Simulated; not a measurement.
Single-point calculation of Ga$_{6}$N$_{5}$

- system: Ga$_{6}$N$_{5}$ (defect cell, 11 atoms in the cell)
- method: DFT, PBE, plane waves, PAW, spin-polarised

The structure derives from a Materials Project entry.

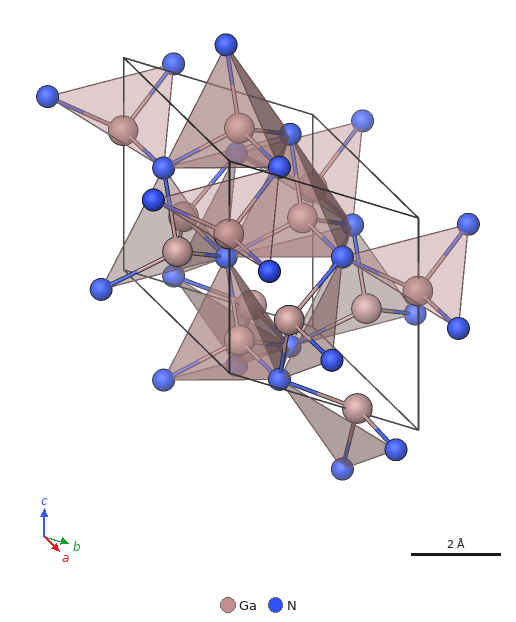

The structure as given in the input (polyhedral view of the cell of the calculation, seen at an oblique angle; polyhedra are completed across the faces of the cell).

## Summary

| quantity | value |
| --- | --- |
| outcome | converged |
| electrons treated | 103 |
| free energy | −24620.1347 eV |
| Fermi energy | 10.923 eV |
| gap on the k-point mesh | none (metallic) |
| net moment of the cell | 0.09 μB |
| integrated absolute moment | 0.09 μB |
| largest force (length of the vector) | 0.059 eV/Å |
| hardware | 4 threads of Intel Xeon @ 2.70GHz, 189 GiB of memory available, shared host |
| wall time | 10 s (CPU time 36 s) |
| peak memory | 0.59 GiB |

## Notes

Settings chosen away from the usual ones: scf.mixing.preconditioner set to kerker; kpoints.mp_grid.grid set to [4, 4, 4] (from [3, 3, 3]).

## Input
```yaml
crystal:
  lattice:
    - [0.0, 0.0, 5.2431684095]
    - [-4.8275562239, 2.7871908853, 0.0]
    - [1.0e-10, -5.5743817708, 0.0]
  atoms:
    - { symbol: Ga, position: [0.5085135141, 0.0, 0.3333333333], spin: 0.25 }
    - { symbol: Ga, position: [0.4987881305, 0.3333333333, 0.0] }
    - { symbol: Ga, position: [0.4987881305, 0.6666666667, 0.6666666667] }
    - { symbol: Ga, position: [0.9942312274, 0.319883827, 0.3333333333], spin: 0.25 }
    - { symbol: Ga, position: [0.9942312274, 0.680116173, 0.0134495063], spin: 0.25 }
    - { symbol: Ga, position: [0.9942312274, 1.0, 0.6532171603], spin: 0.25 }
    - { symbol: "N", position: [0.8762724533, 0.3333333333, 0.0] }
    - { symbol: "N", position: [0.8762724533, 0.6666666667, 0.6666666667] }
    - { symbol: "N", position: [0.3776021664, 0.3304614653, 0.3333333333] }
    - { symbol: "N", position: [0.3776021664, 0.6695385347, 0.0028718681] }
    - { symbol: "N", position: [0.3776021664, 1.0, 0.6637947986] }
  host:
    lattice:
      - [3.2183708159, 0.0, 0.0]
      - [-1.609185408, 2.7871908854, 0.0]
      - [0.0, 0.0, 5.2431684095]
    atoms:
      - { symbol: Ga, position: [0.6666666667, 0.3333333333, 0.4991348631] }
      - { symbol: Ga, position: [0.3333333333, 0.6666666667, 0.9991348631] }
      - { symbol: "N", position: [0.6666666667, 0.3333333333, 0.8758651369] }
      - { symbol: "N", position: [0.3333333333, 0.6666666667, 0.3758651369] }
basis:
  ecutwfc: 420
  xc_grid: 2
kpoints:
  mp_grid: { grid: [4, 4, 4], shift: [0.0, 0.0, 0.0] }
hamiltonian:
  xc: pbe
scf:
  occupations: { method: gaussian, width: 0.01 }
  mixing: { preconditioner: kerker }
output:
  forces: true
  eigenvalues: true
magnetization:
  spin_polarized: true
```

Launch command:
```bash
dft run input.yaml --threads 4 --pin off --max-ram 10240MiB --backend cpu --events-out ev --progress --plain --runs-dir out
```

## Log
```
Engine: dft, x86_64-unknown-linux-gnu
Pseudopotentials: kind: paw
Pseudopotential: Ga, paw, valence charge 13, recommended cutoff 420 eV (normal), Ga.paw
Pseudopotential: N, paw, valence charge 5, recommended cutoff 420 eV (normal), N.paw
Functional definition: PBE
  parameter kappa = 0.804
  parameter beta = 0.06672455060314922
  exchange = pbe_x(kappa = kappa, mu = beta*pi^2/3)
  correlation = pbe_c(beta = beta)
Crystal: 11 atoms, lattice volume = 141.097 Å³
Basis set: ecut = 420 eV, 2777 PW (Γ), exchange–correlation on 72×80×80 points (8 copies of the dense FFT grid, shifted against one another)
Bands: 63, of which v1, the nominal top of the filled ones, is band 52 counted from 1 (51 counted from 0)
Symmetry: 6 space group operations
Space group: P31m (ITA 157), of the structure as read, at distance tolerance 5.2e-5 Å
Magnetic group: BNS 157.53 (UNI 1283), of the structure as read, at distance tolerance 5.2e-5 Å
k-points: 13 of 64 (time reversal used)
Non-local potential: Ga, projectors of the file, l = 0: 2, l = 1: 2, l = 2: 3, l = 3: 1
Non-local potential: N, projectors of the file, l = 0: 2, l = 1: 2, l = 2: 1
PAW form: soft (Blöchl's): semilocal exchange-correlation on the pseudo side does not see the compensation charge
PAW one-centre angular grid: Ga, 590 points (default); XC on 64 Gauss nodes
PAW one-centre angular grid: N, 110 points (default); XC on 64 Gauss nodes
Initial density: superposition of atomic densities (chi_scale 0.1, normalization cell, long waves kept (reshape's long-wave potential 0.11 eV rms))
Starting moments: Σ|m| = 1 μB on 4 of 11 sites
Initial wavefunctions: pseudopotential atomic-orbital guess
Functional: x = pbe(κ = 0.804, μ = 0.2195149727645171), c = pbe(β = 0.06672455060314922)
spin=Collinear: Kerker preconditioning applied to the charge; magnetization (m = ρ↑ − ρ↓) channel mixes plain (no charge-response kernel on spin).
SCF iter   1: F=—  HF=-24622.478709 eV  |F-HF|=—  |Δ(HF+E_count)|=         —  Δρ=5.26e-2 (↑3.94e-2 ↓5.26e-2)  dr2=9.51e0  dr2_m=5.19e-1  M=0.156 μB ∫|m|=0.158 μB  β_m=0.30  ethr=3.10e-3  ⟨swp⟩=6.0  Hψ=5425  notcnv=0  defer=4
SCF iter   2: F=—  HF=-24620.904354 eV  |F-HF|=—  |Δ(HF+E_count)|=    1.57e0  Δρ=3.42e-2 (↑2.42e-2 ↓3.42e-2)  dr2=3.38e0  dr2_m=2.57e-1  M=0.095 μB ∫|m|=0.098 μB  β_m=0.30  ethr=3.10e-3  ⟨swp⟩=2.0  Hψ=2304  notcnv=0  defer=124
SCF iter   3: F=—  HF=-24620.186173 eV  |F-HF|=—  |Δ(HF+E_count)|=   7.18e-1  Δρ=1.74e-2 (↑1.34e-2 ↓1.74e-2)  dr2=5.02e-1  dr2_m=1.27e-1  M=0.094 μB ∫|m|=0.095 μB  β_m=0.30  ethr=3.10e-3  ⟨swp⟩=2.0  Hψ=2124  notcnv=0  defer=124
SCF iter   4: F=—  HF=-24620.117982 eV  |F-HF|=—  |Δ(HF+E_count)|=   6.82e-2  Δρ=8.30e-3 (↑8.30e-3 ↓6.76e-3)  dr2=5.36e-2  dr2_m=6.36e-2  M=0.093 μB ∫|m|=0.095 μB  β_m=0.30  ethr=4.87e-4  ⟨swp⟩=2.1  Hψ=2078  notcnv=0  defer=122
SCF iter   5: F=—  HF=-24620.126333 eV  |F-HF|=—  |Δ(HF+E_count)|=   8.35e-3  Δρ=6.43e-3 (↑6.43e-3 ↓4.64e-3)  dr2=3.11e-2  dr2_m=3.16e-2  M=0.093 μB ∫|m|=0.095 μB  β_m=0.30  ethr=5.20e-5  ⟨swp⟩=2.0  Hψ=1694  notcnv=0  defer=122
SCF iter   6: F=—  HF=-24620.132598 eV  |F-HF|=—  |Δ(HF+E_count)|=   6.26e-3  Δρ=3.71e-3 (↑3.37e-3 ↓3.71e-3)  dr2=2.38e-3  dr2_m=1.57e-2  M=0.092 μB ∫|m|=0.095 μB  β_m=0.30  ethr=3.02e-5  ⟨swp⟩=3.3  Hψ=3008  notcnv=0  defer=122
SCF iter   7: F=—  HF=-24620.133541 eV  |F-HF|=—  |Δ(HF+E_count)|=   9.43e-4  Δρ=2.68e-3 (↑2.32e-3 ↓2.68e-3)  dr2=1.20e-3  dr2_m=7.82e-3  M=0.092 μB ∫|m|=0.095 μB  β_m=0.30  ethr=2.31e-6  ⟨swp⟩=2.6  Hψ=2642  notcnv=0  defer=122
Mixer restart at iter 7: flushing history
spin-set hold released at iteration 7 (site moments contracting): the magnetisation degrees of freedom join the quasi-Newton model from the next iteration; the mixer history was flushed
SCF iter   8: F=—  HF=-24620.134207 eV  |F-HF|=—  |Δ(HF+E_count)|=   6.66e-4  Δρ=1.92e-3 (↑1.62e-3 ↓1.92e-3)  dr2=8.86e-4  dr2_m=3.90e-3  M=0.091 μB ∫|m|=0.094 μB  β_m=0.65  ethr=1.16e-6  ⟨swp⟩=1.0  Hψ=1516  notcnv=0  defer=122
SCF iter   9: F=—  HF=-24620.134883 eV  |F-HF|=—  |Δ(HF+E_count)|=   6.76e-4  Δρ=1.19e-4 (↑1.19e-4 ↓1.03e-4)  dr2=1.86e-4  dr2_m=1.67e-6  M=0.090 μB ∫|m|=0.094 μB  β_m=0.82  ethr=8.60e-7  ⟨swp⟩=3.0  Hψ=3023  notcnv=0  defer=122
SCF iter  10: F=—  HF=-24620.134864 eV  |F-HF|=—  |Δ(HF+E_count)|=   1.90e-5  Δρ=6.09e-5 (↑6.09e-5 ↓5.78e-5)  dr2=7.89e-5  dr2_m=1.31e-7  M=0.090 μB ∫|m|=0.094 μB  β_m=0.91  ethr=1.80e-7  ⟨swp⟩=2.1  Hψ=1600  notcnv=0  defer=122
SCF iter  11: F=—  HF=-24620.134696 eV  |F-HF|=—  |Δ(HF+E_count)|=   1.68e-4  Δρ=3.82e-5 (↑3.82e-5 ↓3.58e-5)  dr2=1.03e-5  dr2_m=1.70e-8  M=0.090 μB ∫|m|=0.094 μB  β_m=0.82  ethr=7.66e-8  ⟨swp⟩=2.4  Hψ=2754  notcnv=0  defer=122
SCF iter  12: F=—  HF=-24620.134691 eV  |F-HF|=—  |Δ(HF+E_count)|=   4.30e-6  Δρ=1.74e-5 (↑1.74e-5 ↓1.70e-5)  dr2=1.70e-6  dr2_m=3.01e-8  M=0.090 μB ∫|m|=0.094 μB  β_m=0.77  ethr=1.00e-8  ⟨swp⟩=2.0  Hψ=2851  notcnv=0  defer=122
SCF iter  13: F=—  HF=-24620.134691 eV  |F-HF|=—  |Δ(HF+E_count)|=   4.31e-7  Δρ=7.58e-6 (↑7.43e-6 ↓7.58e-6)  dr2=5.18e-7  dr2_m=8.82e-9  M=0.090 μB ∫|m|=0.094 μB  β_m=0.75  ethr=1.65e-9  ⟨swp⟩=2.0  Hψ=2841  notcnv=0  defer=122
SCF iter  14: F=—  HF=-24620.134691 eV  |F-HF|=—  |Δ(HF+E_count)|=   8.08e-9  Δρ=2.75e-6 (↑2.75e-6 ↓2.57e-6)  dr2=6.33e-8  dr2_m=9.10e-10  M=0.090 μB ∫|m|=0.094 μB  β_m=0.88  ethr=9.71e-11  ⟨swp⟩=9.4  Hψ=7434  notcnv=0
SCF iter  15: F=-24620.134691 eV  HF=-24620.134691 eV  |F-HF|=6.05e-9  |Δ(HF+E_count)|=   9.40e-9  Δρ=9.81e-7 (↑9.81e-7 ↓8.90e-7)  dr2=8.31e-9  dr2_m=6.10e-12  M=0.090 μB ∫|m|=0.094 μB  ethr=6.14e-11  ⟨swp⟩=3.0  Hψ=4417  notcnv=0
SCF 1 converged in 15 iterations: F = -24620.134691 eV  dr2 = 8.31e-9
  greatest PAW one-centre occupation: 0.995 electrons in one spin orbital (limit 2), on the Ga atom at site 0 (counted from 0), in its partial waves of l = 2
```

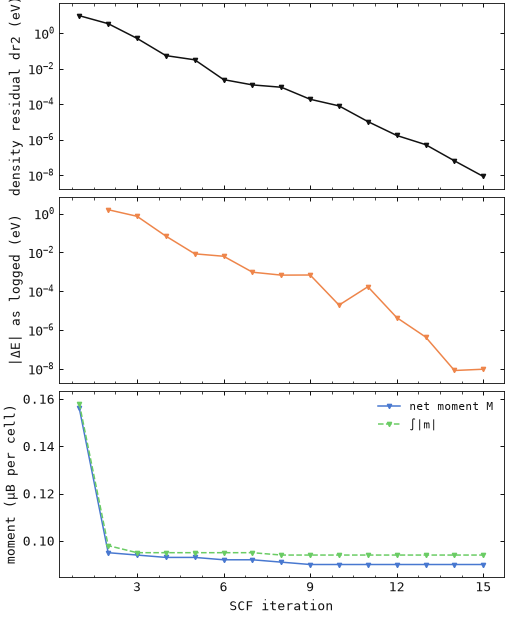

Convergence of the self-consistent field: density residual dr2, size of the energy change and magnetic moment against the SCF iteration. The residual falls at every step. The net moment stays at 0.1 μB per cell.

```
SCF converged after 15 iterations
Magnetization: 0.0897 μB (51.5448 up, 51.4552 down)
Absolute magnetization: 0.0911 μB (∫|ρ↑−ρ↓|, with the PAW one-centre terms)
Spin contamination: 0.0000 ħ² per cell (⟨S²⟩ above its minimum at these occupations)
Per-site moments (μB) at R_I (Å): [(0.0007372115975582973, 0.8109094974601418), (0.0002727303451052346, 0.8131975755426802), (0.00027273034510512655, 0.8131975755426805), (0.003891383612828991, 0.8229433183410734), (0.003891383612828859, 0.8229433183410733), (0.003891383612828831, 0.8229433183410733), (0.006555081260345671, 0.8164257240094153), (0.006555081260345467, 0.8164257240094153), (0.0031170421792393625, 0.8109094974601418), (0.003117042179239066, 0.810909497460142), (0.003117042179239202, 0.810909497460142)]
Free energy (F): -24620.134691 eV
Harris-Foulkes:  -24620.134691 eV  (|F-HF|=6.05e-9)
Internal energy: -24620.134622 eV  (E = F + TS)
E sigma→0 (E₀):  -24620.134656 eV
Entropy (-TS):   -0.000069 eV (-0.006 meV/atom)
Fermi energy:    10.923377 eV
--- Per-component energies (eV) ---
  E_band       = -143.480641
  E_kinetic    = 1339.569836
  E_local      = -11859.871525  (includes V_loc(G=0)·N_el)
  E_nonlocal   = 2794.743718
  E_hartree    = 5449.859556
  E_xc         = -709.119227
  E_vxc        = -723.160492  (∫ρ·V_xc dr)
  E_paw        = -12587.658645  (= ΣΔE_a)
  E_vpaw       = -2594.477005  (= ΣTr[D̂ρ^β])
  E_aug_tail   = 0.000146  (compensation charges beyond the density's cutoff)
  E_ewald      = -9047.658481
  E_smearing   = -0.000069  (= −TS)
  E_closure    = 0.000000  (closes the sum)
  Σ components = -24620.134691   (vs F -24620.134691, Δ=0.00e0)
--- Forces (eV/Å), atoms counted from 1 ---
  atom   1  Ga    -0.00000000    -0.00000000    -0.03183409
  atom   2  Ga    -0.00000000     0.00000000    -0.00103986
  atom   3  Ga     0.00000000    -0.00000000    -0.00103986
  atom   4  Ga    -0.02560831     0.01478497     0.05126955
  atom   5  Ga     0.02560831     0.01478497     0.05126955
  atom   6  Ga     0.00000000    -0.02956993     0.05126955
  atom   7  N      0.00000000     0.00000000    -0.03823776
  atom   8  N     -0.00000000     0.00000000    -0.03823776
  atom   9  N     -0.00759782     0.00438660    -0.01447022
  atom  10  N      0.00759782     0.00438660    -0.01447022
  atom  11  N      0.00000000    -0.00877320    -0.01447022
  max |Σ_I F_I| component: 8.69e-6 eV/Å
--- Band table (eV; the first three rows and the last of 26) ---
  k-point 0 ↑: bands = ["-6.8328", "-6.1752", "-6.1752", "-6.1647", "-6.0670", "-4.9066", "-4.9066", "-4.8794", "-4.8361", "-4.8361", "-4.7895", "-4.7895", "-4.7338", "-4.7155", "-4.7155", "-4.6710", "-4.6633", "-4.6626", "-4.6626", "-4.6535", "-4.6535", "-4.6079", "-4.6079", "-4.6044", "-4.5823", "-4.5823", "-4.5779", "-4.5225", "-4.5225", "-4.4878", "-4.4878", "-3.1748", "-2.8284", "-2.8284", "-2.8056", "2.1489", "2.8376", "3.4757", "3.6474", "3.6474", "4.4489", "4.4489", "5.8455", "5.8455", "5.9840", "6.1649", "6.6261", "6.6261", "7.6099", "8.1298", "8.1298", "11.7845", "12.0026", "12.0026", "12.1816", "14.0317", "14.0317", "14.7173", "16.1483", "16.7396", "16.7396", "17.4296", "18.1604"]
  k-point 1 ↑: bands = ["-6.6855", "-6.2234", "-6.2002", "-6.1355", "-6.0712", "-4.8983", "-4.8914", "-4.8822", "-4.8195", "-4.8088", "-4.7775", "-4.7737", "-4.7301", "-4.7166", "-4.7150", "-4.7000", "-4.6828", "-4.6774", "-4.6683", "-4.6538", "-4.6391", "-4.6098", "-4.6031", "-4.5827", "-4.5683", "-4.5672", "-4.5639", "-4.5248", "-4.5190", "-4.4871", "-4.4771", "-3.4301", "-3.1598", "-2.9139", "-2.6437", "2.3100", "2.6947", "3.2868", "3.5468", "3.9204", "4.9014", "5.0307", "5.2621", "5.5714", "6.0341", "6.6089", "6.6707", "6.9992", "7.7113", "7.8501", "8.2304", "10.7640", "11.8380", "11.9668", "12.9985", "14.4476", "14.7663", "15.3075", "15.3467", "15.8227", "16.4510", "17.2248", "17.3850"]
  k-point 2 ↑: bands = ["-6.4373", "-6.3587", "-6.2244", "-6.1038", "-6.0834", "-4.8976", "-4.8742", "-4.8728", "-4.8168", "-4.7893", "-4.7625", "-4.7514", "-4.7336", "-4.7190", "-4.7127", "-4.7114", "-4.6869", "-4.6793", "-4.6679", "-4.6582", "-4.6306", "-4.6103", "-4.5918", "-4.5837", "-4.5744", "-4.5528", "-4.5511", "-4.5263", "-4.4875", "-4.4703", "-4.3073", "-4.0499", "-3.2313", "-2.7982", "-2.7750", "2.2837", "2.9808", "3.1785", "3.5959", "4.0987", "4.8890", "4.9069", "5.1867", "5.6820", "6.3288", "6.6398", "6.8938", "7.0386", "7.6987", "7.8397", "8.4655", "10.6594", "11.5796", "11.8667", "13.7105", "14.1536", "14.4742", "14.8528", "15.6942", "15.8398", "16.3259", "16.4312", "16.6745"]
  k-point 12 ↓: bands = ["-6.3016", "-6.1933", "-6.1802", "-6.1223", "-6.0654", "-4.8958", "-4.8622", "-4.8588", "-4.8199", "-4.8128", "-4.7812", "-4.7644", "-4.7573", "-4.7323", "-4.7186", "-4.6819", "-4.6758", "-4.6657", "-4.6603", "-4.6474", "-4.6364", "-4.6105", "-4.5917", "-4.5838", "-4.5792", "-4.5667", "-4.5414", "-4.5179", "-4.5049", "-4.4771", "-3.9820", "-3.7708", "-3.4325", "-3.4036", "-3.3469", "1.7758", "2.9532", "3.1537", "3.6158", "4.1098", "4.4866", "6.3875", "6.5179", "6.5711", "6.7672", "6.8149", "6.8614", "7.0380", "7.1814", "7.4131", "8.2393", "10.9668", "11.4870", "12.0673", "13.5638", "13.6712", "13.8184", "14.2856", "15.1007", "16.1028", "16.2050", "16.3033", "17.1443"]
```

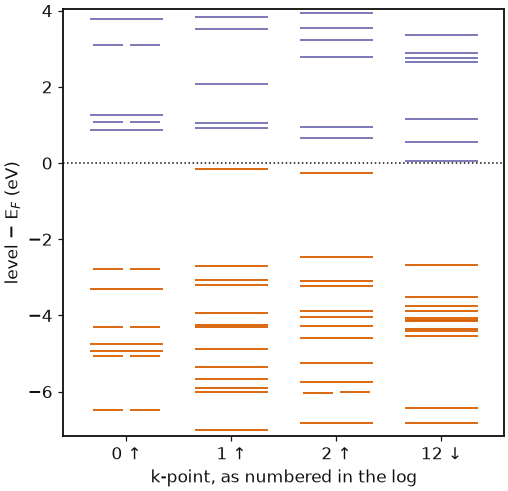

Kohn–Sham levels near the Fermi level (dotted) at the few k-points that the log prints; levels within 0.02 eV of each other stand side by side. The system is metallic on the full mesh.
